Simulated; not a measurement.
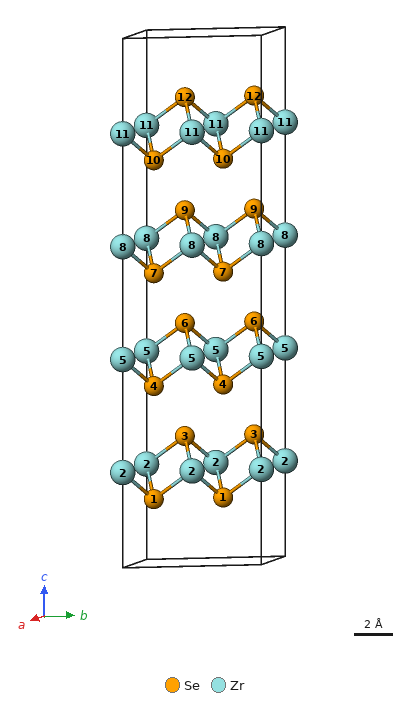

The structure as given in the input (ball-and-stick view of the 1 × 2 repeat of the cell, with the vacuum cut short, seen slightly off an axis; atoms are numbered from 1 in the order of the input). An atom can appear more than once, as a periodic image.

## Geometry relaxation, with input and output: ZrSe2 (part 1 of 3)

System: ZrSe2 (slab, 12 atoms in the cell).
Method: DFT PBE, scalar-relativistic, plane waves, PAW, no spin polarisation.

The structure derives from an entry of the Crystallography Open Database. Figures and captions count atoms from 1; the log counts them from 0 in places.

The input:
```yaml
crystal:
  lattice:
    - [3.7409588451, 0.0, 0.0]
    - [-1.8704794226, 3.2397653944, 0.0]
    - [0.0, 0.0, 68.6109370448]
  atoms:
    - { symbol: Se, position: [0.6666666667, 0.3333333333, 0.3445675538] }
    - { symbol: Zr, position: [0.0, 0.0, 0.367890606] }
    - { symbol: Se, position: [0.3333333333, 0.6666666667, 0.39115521] }
    - { symbol: Se, position: [0.6666666667, 0.3333333333, 0.4327435577] }
    - { symbol: Zr, position: [0.0, 0.0, 0.4560060887] }
    - { symbol: Se, position: [0.3333333333, 0.6666666667, 0.4792667668] }
    - { symbol: Se, position: [0.6666666667, 0.3333333333, 0.5207332332] }
    - { symbol: Zr, position: [0.0, 0.0, 0.5439939113] }
    - { symbol: Se, position: [0.3333333333, 0.6666666667, 0.5672564423] }
    - { symbol: Se, position: [0.6666666667, 0.3333333333, 0.60884479] }
    - { symbol: Zr, position: [0.0, 0.0, 0.632109394] }
    - { symbol: Se, position: [0.3333333333, 0.6666666667, 0.6554324462] }
  periodic: [true, true, false]
basis:
  ecutwfc: 420
kpoints:
  mp_grid: { grid: [12, 12, 1] }
hamiltonian:
  xc: pbe
scf:
  occupations: { method: gaussian, width: 0.01 }
output:
  forces: true
  stress: true
  eigenvalues: true
  write_density: true
  write_potential: true
  elf: true
  volumetric_format: npy
relax:
  adjacent_minimum: "off"
  f_tol: 0.005
  max_steps: 50
  cell: { stress_2d_tol: 0.02 }
```

Run on 8 threads of Intel Xeon @ 2.50GHz (Skylake/Cascade Lake), 176 GiB of memory available, shared host.

Run as:
```bash
dft run input.yaml --threads 8 --pin off --max-ram 22528MiB --backend cpu --events-out ev --progress --plain --runs-dir out
```

Output:
```
Engine: dft, x86_64-unknown-linux-gnu
Pseudopotentials: kind: paw
Pseudopotential: Se, paw, valence charge 16, recommended cutoff 420 eV (normal), Se.paw
Pseudopotential: Zr, paw, valence charge 12, recommended cutoff 420 eV (normal), Zr.paw
Functional definition: PBE
  parameter kappa = 0.804
  parameter beta = 0.06672455060314922
  exchange = pbe_x(kappa = kappa, mu = beta*pi^2/3)
  correlation = pbe_c(beta = beta)
Crystal: 12 atoms, lattice volume = 831.553 Å³
Basis set: ecut = 420 eV, 16357 PW (Γ), exchange–correlation on 54×54×960 points (8 copies of the dense FFT grid, shifted against one another)
Bands: 106, of which v1, the nominal top of the filled ones, is band 88 counted from 1 (87 counted from 0)
Symmetry: 12 space group operations
Space group: P-3m1 (ITA 164), of the structure as read, at distance tolerance 9.4e-5 Å
k-points: 19 of 144
Non-local potential: Se, projectors of the file, l = 0: 2, l = 1: 2, l = 2: 3, l = 3: 1
Non-local potential: Zr, projectors of the file, l = 0: 3, l = 1: 2, l = 2: 2, l = 3: 2
PAW form: soft (Blöchl's): semilocal exchange-correlation on the pseudo side does not see the compensation charge
PAW one-centre angular grid: Se, 590 points (default); XC on 64 Gauss nodes
PAW one-centre angular grid: Zr, 590 points (default); XC on 64 Gauss nodes
Initial density: superposition of atomic densities (neutral atoms: chi_scale 0, normalization atom), corrected by the library's trained network
Initial wavefunctions: pseudopotential atomic-orbital guess
Functional: x = pbe(κ = 0.804, μ = 0.2195149727645171), c = pbe(β = 0.06672455060314922)
SCF iter   1: F=—  HF=-60504.090270 eV  |F-HF|=—  |Δ(HF+E_count)|=         —  Δρ=8.52e-4  dr2=2.95e-2  ethr=1.77e-3  ⟨swp⟩=9.9  Hψ=9042  notcnv=0  defer=47
preconditioner: auto → Resta (q_TF=auto, 2.106 Å⁻¹)  ε∞=2.8  [insulator: Δε(μ)=0.207 eV  Ē_g=7.740 eV  σ=0.010 eV  W_gap=1.00  n_scr=146 (ndim 8)  ℏωp=10.3 eV  f_vac=0.642  D(μ)=0.00/eV (n_scr^D=0)  ε∞_Penn≈2.8  vacuum switching on, ρ_ref=4.3e-3 e/Å³]
SCF iter   2: F=—  HF=-60504.066662 eV  |F-HF|=—  |Δ(HF+E_count)|=   2.36e-2  Δρ=6.76e-4  dr2=3.58e-2  ethr=1.68e-5  ⟨swp⟩=4.0  Hψ=5370  notcnv=0  defer=233
SCF iter   3: F=—  HF=-60504.063954 eV  |F-HF|=—  |Δ(HF+E_count)|=   2.71e-3  Δρ=2.88e-4  dr2=1.32e-3  ethr=1.68e-5  ⟨swp⟩=2.3  Hψ=2275  notcnv=0  defer=233
SCF iter   4: F=—  HF=-60504.064626 eV  |F-HF|=—  |Δ(HF+E_count)|=   6.72e-4  Δρ=1.40e-4  dr2=9.26e-4  ethr=7.52e-7  ⟨swp⟩=3.0  Hψ=3004  notcnv=0  defer=233
SCF iter   5: F=—  HF=-60504.064694 eV  |F-HF|=—  |Δ(HF+E_count)|=   6.84e-5  Δρ=5.83e-5  dr2=1.01e-4  ethr=5.26e-7  ⟨swp⟩=2.8  Hψ=2507  notcnv=0  defer=233
SCF iter   6: F=—  HF=-60504.064717 eV  |F-HF|=—  |Δ(HF+E_count)|=   2.29e-5  Δρ=2.36e-5  dr2=4.95e-6  ethr=5.71e-8  ⟨swp⟩=3.0  Hψ=2737  notcnv=0  defer=233
SCF iter   7: F=—  HF=-60504.064851 eV  |F-HF|=—  |Δ(HF+E_count)|=   1.34e-4  Δρ=8.26e-6  dr2=9.71e-7  ethr=2.81e-9  ⟨swp⟩=3.2  Hψ=3515  notcnv=0  defer=233
SCF iter   8: F=—  HF=-60504.064851 eV  |F-HF|=—  |Δ(HF+E_count)|=   1.43e-7  Δρ=3.93e-6  dr2=3.50e-7  ethr=5.52e-10  ⟨swp⟩=3.1  Hψ=3232  notcnv=0  defer=233
SCF iter   9: F=-60504.064851 eV  HF=-60504.064851 eV  |F-HF|=1.02e-7  |Δ(HF+E_count)|=   9.33e-8  Δρ=1.12e-6  dr2=1.16e-8  ethr=5.68e-11  ⟨swp⟩=21.3  Hψ=19470  notcnv=0
SCF 1 converged in 9 iterations: F = -60504.064851 eV  dr2 = 1.16e-8
  greatest PAW one-centre occupation: 1.000 electrons in one spin orbital (limit 2), on the Se atom at site 6 (counted from 0), in its partial waves of l = 2
relax step   1: F+E_penalty+E_count = -60504.06485119 eV  Δ(F+E_penalty+E_count) = +0.000e0 eV  max|allowed force component| = 1.025e-1 eV/Å  Δτ_max = 0.0000 Å  P = +6.058 N/m  Ω = 831.553 Å³  fix = [c, alpha, beta]  reactions: c +0.000 N/m  (9 SCF iters, dr2 threshold 1.00e-7 eV, accepted)
Crystal: 12 atoms, lattice volume = 878.344 Å³
Basis set: ecut = 420 eV, 17089 PW (Γ), exchange–correlation on 54×54×960 points (8 copies of the dense FFT grid, shifted against one another)
Initial density: handed on by an earlier stage of this run
Initial wavefunctions: those handed on with the density
iter 1 solved again at ethr=1.46e-4 eV; its pass at ethr=3.10e-3 eV (dr2=2.58e-1 eV) is discarded
SCF iter   1: F=—  HF=-60504.184142 eV  |F-HF|=—  |Δ(HF+E_count)|=         —  Δρ=4.84e-3  dr2=2.54e-1  ethr=1.46e-4  ⟨swp⟩=5.7  Hψ=10450  notcnv=0  defer=6
preconditioner: auto → Resta (q_TF=auto, 2.087 Å⁻¹)  ε∞=2.8  [insulator: Δε(μ)=0.602 eV  Ē_g=7.574 eV  σ=0.010 eV  W_gap=1.00  n_scr=158 (ndim 8)  ℏωp=10.0 eV  f_vac=0.640  D(μ)=0.00/eV (n_scr^D=0)  ε∞_Penn≈2.8  vacuum switching on, ρ_ref=4.2e-3 e/Å³]
SCF iter   2: F=—  HF=-60504.166808 eV  |F-HF|=—  |Δ(HF+E_count)|=   1.73e-2  Δρ=2.51e-3  dr2=1.08e-1  ethr=1.44e-4  ⟨swp⟩=6.4  Hψ=3905  notcnv=0  defer=20
SCF iter   3: F=—  HF=-60504.161761 eV  |F-HF|=—  |Δ(HF+E_count)|=   5.05e-3  Δρ=1.73e-3  dr2=5.24e-2  ethr=6.11e-5  ⟨swp⟩=5.0  Hψ=3669  notcnv=0  defer=89
SCF iter   4: F=—  HF=-60504.160453 eV  |F-HF|=—  |Δ(HF+E_count)|=   1.31e-3  Δρ=4.98e-4  dr2=8.55e-3  ethr=2.97e-5  ⟨swp⟩=2.9  Hψ=2959  notcnv=0  defer=225
SCF iter   5: F=—  HF=-60504.159772 eV  |F-HF|=—  |Δ(HF+E_count)|=   6.81e-4  Δρ=1.94e-4  dr2=3.10e-4  ethr=4.86e-6  ⟨swp⟩=2.9  Hψ=3049  notcnv=0  defer=238
SCF iter   6: F=—  HF=-60504.160074 eV  |F-HF|=—  |Δ(HF+E_count)|=   3.03e-4  Δρ=9.71e-5  dr2=2.93e-4  ethr=1.76e-7  ⟨swp⟩=3.3  Hψ=3463  notcnv=0  defer=238
SCF iter   7: F=—  HF=-60504.160072 eV  |F-HF|=—  |Δ(HF+E_count)|=   2.02e-6  Δρ=3.76e-5  dr2=1.18e-5  ethr=1.67e-7  ⟨swp⟩=2.7  Hψ=2324  notcnv=0  defer=238
iter 8 did not close the SCF: its close was put off until two iterations running show no level that it waits for move by more than its bar (scf_convergence_deferred on its scf_iter line)
SCF iter   8: F=-60504.160082 eV  HF=-60504.160081 eV  |F-HF|=8.32e-7  |Δ(HF+E_count)|=   9.24e-6  Δρ=9.39e-6  dr2=9.77e-7  ethr=6.82e-10  ⟨swp⟩=29.3  Hψ=23083  notcnv=0
iter 9 did not close the SCF: its close was put off until two iterations running show no level that it waits for move by more than its bar (scf_convergence_deferred on its scf_iter line)
SCF iter   9: F=-60504.160083 eV  HF=-60504.160083 eV  |F-HF|=6.84e-8  |Δ(HF+E_count)|=   1.13e-6  Δρ=4.09e-6  dr2=2.74e-7  ethr=5.55e-10  ⟨swp⟩=12.7  Hψ=17421  notcnv=0
SCF iter  10: F=-60504.160083 eV  HF=-60504.160083 eV  |F-HF|=1.03e-8  |Δ(HF+E_count)|=   1.93e-7  Δρ=1.92e-6  dr2=6.25e-8  ethr=1.55e-10  ⟨swp⟩=10.1  Hψ=14915  notcnv=0
the search or the solves at the SCF's close seem to have found levels that the self-consistency loop had missed (the run counts 1). By its estimate they hold under 1e-12 electrons; where the run keeps them, the occupations were computed again with them
SCF 2 converged in 10 iterations: F = -60504.160083 eV  dr2 = 6.25e-8
[... from here on the iterations of each SCF are left out, up to the last one ...]
relax step   2: F+E_penalty+E_count = -60504.16008278 eV  Δ(F+E_penalty+E_count) = -9.523e-2 eV  max|allowed force component| = 1.549e-1 eV/Å  Δτ_max = 0.1925 Å  P = -2.242 N/m  Ω = 878.344 Å³  energy of the carried Pulay correction = -1.697e-3 eV  fix = [c, alpha, beta]  reactions: c -0.000 N/m  (10 SCF iters, dr2 threshold 1.20e-6 eV, accepted)
Crystal: 12 atoms, lattice volume = 861.550 Å³
Basis set: ecut = 420 eV, 16861 PW (Γ), exchange–correlation on 54×54×960 points (8 copies of the dense FFT grid, shifted against one another)
preconditioner: auto → Resta (q_TF=auto, 2.094 Å⁻¹)  ε∞=2.8  [insulator: Δε(μ)=0.429 eV  Ē_g=7.570 eV  σ=0.010 eV  W_gap=1.00  n_scr=158 (ndim 8)  ℏωp=10.1 eV  f_vac=0.633  D(μ)=0.00/eV (n_scr^D=0)  ε∞_Penn≈2.8  vacuum switching on, ρ_ref=4.2e-3 e/Å³]
SCF 3 converged in 11 iterations: F = -60504.227865 eV  dr2 = 6.66e-9
relax step   3: F+E_penalty+E_count = -60504.22786477 eV  Δ(F+E_penalty+E_count) = -6.778e-2 eV  max|allowed force component| = 5.934e-2 eV/Å  Δτ_max = 0.1944 Å  P = -0.597 N/m  Ω = 861.550 Å³  energy of the carried Pulay correction = -1.099e-3 eV  fix = [c, alpha, beta]  reactions: c -0.000 N/m  (11 SCF iters, dr2 threshold 1.20e-6 eV, accepted)
Crystal: 12 atoms, lattice volume = 855.911 Å³
Basis set: ecut = 420 eV, 16753 PW (Γ), exchange–correlation on 54×54×960 points (8 copies of the dense FFT grid, shifted against one another)
preconditioner: auto → Resta (q_TF=auto, 2.096 Å⁻¹)  ε∞=2.8  [insulator: Δε(μ)=0.393 eV  Ē_g=7.585 eV  σ=0.010 eV  W_gap=1.00  n_scr=158 (ndim 8)  ℏωp=10.2 eV  f_vac=0.628  D(μ)=0.00/eV (n_scr^D=0)  ε∞_Penn≈2.8  vacuum switching on, ρ_ref=4.2e-3 e/Å³]
SCF 4 converged in 12 iterations: F = -60504.256260 eV  dr2 = 7.57e-10
relax step   4: F+E_penalty+E_count = -60504.25625979 eV  Δ(F+E_penalty+E_count) = -2.840e-2 eV  max|allowed force component| = 1.872e-2 eV/Å  Δτ_max = 0.1988 Å  P = +0.459 N/m  Ω = 855.911 Å³  energy of the carried Pulay correction = -8.952e-4 eV  fix = [c, alpha, beta]  reactions: c +0.000 N/m  (12 SCF iters, dr2 threshold 2.20e-7 eV, accepted)
Crystal: 12 atoms, lattice volume = 855.758 Å³
preconditioner: auto → Resta (q_TF=auto, 2.096 Å⁻¹)  ε∞=2.8  [insulator: Δε(μ)=0.399 eV  Ē_g=7.578 eV  σ=0.010 eV  W_gap=1.00  n_scr=158 (ndim 8)  ℏωp=10.2 eV  f_vac=0.623  D(μ)=0.00/eV (n_scr^D=0)  ε∞_Penn≈2.8  vacuum switching on, ρ_ref=4.2e-3 e/Å³]
SCF 5 converged in 12 iterations: F = -60504.271638 eV  dr2 = 5.16e-10
relax step   5: F+E_penalty+E_count = -60504.27163817 eV  Δ(F+E_penalty+E_count) = -1.538e-2 eV  max|allowed force component| = 2.121e-2 eV/Å  Δτ_max = 0.1917 Å  P = +0.316 N/m  Ω = 855.758 Å³  energy of the carried Pulay correction = -8.897e-4 eV  fix = [c, alpha, beta]  reactions: c +0.000 N/m  (12 SCF iters, dr2 threshold 5.36e-8 eV, accepted)
Crystal: 12 atoms, lattice volume = 858.072 Å³
Basis set: ecut = 420 eV, 16789 PW (Γ), exchange–correlation on 54×54×960 points (8 copies of the dense FFT grid, shifted against one another)
preconditioner: auto → Resta (q_TF=auto, 2.095 Å⁻¹)  ε∞=2.8  [insulator: Δε(μ)=0.427 eV  Ē_g=7.564 eV  σ=0.010 eV  W_gap=1.00  n_scr=158 (ndim 8)  ℏωp=10.1 eV  f_vac=0.620  D(μ)=0.00/eV (n_scr^D=0)  ε∞_Penn≈2.8  vacuum switching on, ρ_ref=4.1e-3 e/Å³]
SCF 6 converged in 13 iterations: F = -60504.280829 eV  dr2 = 2.55e-11
relax step   6: F+E_penalty+E_count = -60504.28082924 eV  Δ(F+E_penalty+E_count) = -9.191e-3 eV  max|allowed force component| = 1.266e-2 eV/Å  Δτ_max = 0.1951 Å  P = -0.149 N/m  Ω = 858.072 Å³  energy of the carried Pulay correction = -9.734e-4 eV  fix = [c, alpha, beta]  reactions: c -0.000 N/m  (13 SCF iters, dr2 threshold 2.81e-8 eV, accepted)
Crystal: 12 atoms, lattice volume = 857.323 Å³
preconditioner: auto → Resta (q_TF=auto, 2.095 Å⁻¹)  ε∞=2.8  [insulator: Δε(μ)=0.427 eV  Ē_g=7.559 eV  σ=0.010 eV  W_gap=1.00  n_scr=158 (ndim 8)  ℏωp=10.1 eV  f_vac=0.616  D(μ)=0.00/eV (n_scr^D=0)  ε∞_Penn≈2.8  vacuum switching on, ρ_ref=4.1e-3 e/Å³]
SCF 7 converged in 14 iterations: F = -60504.284603 eV  dr2 = 1.40e-11
relax step   7: F+E_penalty+E_count = -60504.28460318 eV  Δ(F+E_penalty+E_count) = -3.774e-3 eV  max|allowed force component| = 2.413e-3 eV/Å  Δτ_max = 0.1871 Å  P = +0.010 N/m  Ω = 857.323 Å³  energy of the carried Pulay correction = -9.463e-4 eV  fix = [c, alpha, beta]  reactions: c +0.000 N/m  (14 SCF iters, dr2 threshold 1.00e-8 eV, accepted)
Crystal: 12 atoms, lattice volume = 857.285 Å³
preconditioner: auto → Resta (q_TF=auto, 2.096 Å⁻¹)  ε∞=2.8  [insulator: Δε(μ)=0.428 eV  Ē_g=7.552 eV  σ=0.010 eV  W_gap=1.00  n_scr=158 (ndim 8)  ℏωp=10.1 eV  f_vac=0.614  D(μ)=0.00/eV (n_scr^D=0)  ε∞_Penn≈2.8  vacuum switching on, ρ_ref=4.1e-3 e/Å³]
SCF 8 converged in 17 iterations: F = -60504.285443 eV  dr2 = 1.05e-13
relax step   8: F+E_penalty+E_count = -60504.28544287 eV  Δ(F+E_penalty+E_count) = -8.397e-4 eV  max|allowed force component| = 3.321e-3 eV/Å  Δτ_max = 0.1149 Å  P = -0.012 N/m  Ω = 857.285 Å³  energy of the carried Pulay correction = -9.449e-4 eV  fix = [c, alpha, beta]  reactions: c -0.000 N/m  (17 SCF iters, accepted)
Initial density: read from a saved state, or passed on in memory by an earlier SCF of this step, an earlier step, the calling program or the single point that the run made first, carried with its atoms to this geometry
eigensolver tolerance schedule: the retry pair's looser diagonalisation over-reported the residual by 116206.69 of it (diagonalisation noise at an unbounded share of the residual, at the tolerance the schedule requests for it); recorded, not acted on — ethr = c·dr2/N_el stays at c = 1.0e-1
preconditioner: auto → Resta (q_TF=auto, 2.096 Å⁻¹)  ε∞=2.8  [insulator: Δε(μ)=0.426 eV  Ē_g=7.548 eV  σ=0.010 eV  W_gap=1.00  n_scr=158 (ndim 8)  ℏωp=10.1 eV  f_vac=0.615  D(μ)=0.00/eV (n_scr^D=0)  ε∞_Penn≈2.8  vacuum switching on, ρ_ref=4.1e-3 e/Å³]
SCF 9 converged in 10 iterations: F = -60504.285443 eV  dr2 = 1.94e-13
relax step   9: F+E_penalty+E_count = -60504.28544286 eV  Δ(F+E_penalty+E_count) = +2.379e-9 eV  max|allowed force component| = 3.321e-3 eV/Å  Δτ_max = 0.0000 Å  P = -0.012 N/m  Ω = 857.285 Å³  energy of the carried Pulay correction = -9.449e-4 eV  fix = [c, alpha, beta]  reactions: c -0.000 N/m  (10 SCF iters, accepted)
Initial wavefunctions: pseudopotential atomic-orbital guess (no wavefunctions were taken with the density)
iter 1 solved again at ethr=1.63e-6 eV; its pass at ethr=3.10e-3 eV (dr2=2.87e-3 eV) is discarded
```

The PBE cell relaxation behind this (12 atoms in its input) took 5.4 min (wall time) on 8 threads of Intel Xeon Platinum 8259CL (Skylake/Cascade Lake). The machine was shared, and the program was a development build.
